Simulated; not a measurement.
# Charge states of H_i in BeH₂

An H interstitial, placed in a void with 6 neighbours (H_i) in BeH₂ (Ibam), in a supercell of 72 atoms. The total energies were computed with r²SCAN, at geometries from PBEsol. Zero on the horizontal axis is the valence edge.

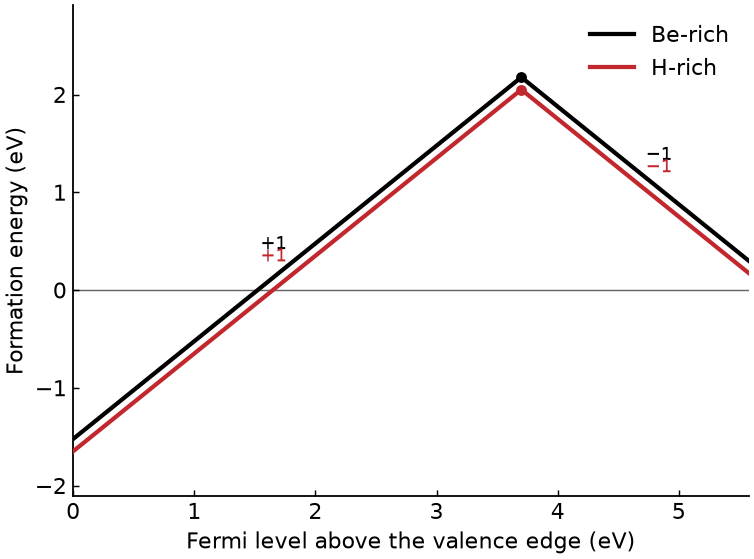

As the Fermi level rises through the gap, the lowest state goes +1 → −1. The transition level is ε(+1/−1) = 3.70 eV above the valence edge. 0 is never the lowest state: the defect goes from +1 straight to −1, which is called negative-U behaviour. Going from Be-rich to H-rich conditions lowers all formation energies by 0.13 eV and leaves the transition levels where they are. Under Be-rich and H-rich conditions the energy falls below zero for some positions of the Fermi level, where the crystal would take up the defect by itself. Each limit is set by that element alone; where another compound of these elements is stable, the true range is narrower. Charge states from +1 to −1 were run. Only this site was run; in some charge states another one may be lower. Charged states carry corrections for the periodic images and the potential's zero, of up to 0.38 eV. The gap is 5.58 eV in r²SCAN, as a rule still less than the measured one. Whether BeH₂ takes this structure at room conditions isn't tested here.

Measured cost of this study's runs, whether or not they are used above, all on 4 threads of Arm Neoverse V1, shared host:

| run | level | formula | atoms | charge | k-mesh | cutoff | wall time |
| --- | --- | --- | --- | --- | --- | --- | --- |
| SCF | r2SCAN | Be24H49 | 73 | -1 | 1×1×1 | 500 eV | 11 s |
| SCF and fields at the nuclei | r2SCAN, spin-polarised | Be24H49 | 73 | 0 | 1×1×1 | 500 eV | 43 s |
| SCF | r2SCAN | Be24H49 | 73 | +1 | 1×1×1 | 500 eV | 11 s |
| SCF | r2SCAN | BeH2 | 72 | 0 | 1×1×1 | 500 eV | 7.2 s |
| SCF and bands | r2SCAN | BeH2 | 18 | 0 | 8×8×8 | 500 eV | 73 s |
| place-levels (post-processing) | r2SCAN | Be24H49 | 73 | 0 | – | – | 0.28 s |

Each time is that of one step. Some steps read the files of earlier runs, which need not all be listed here.
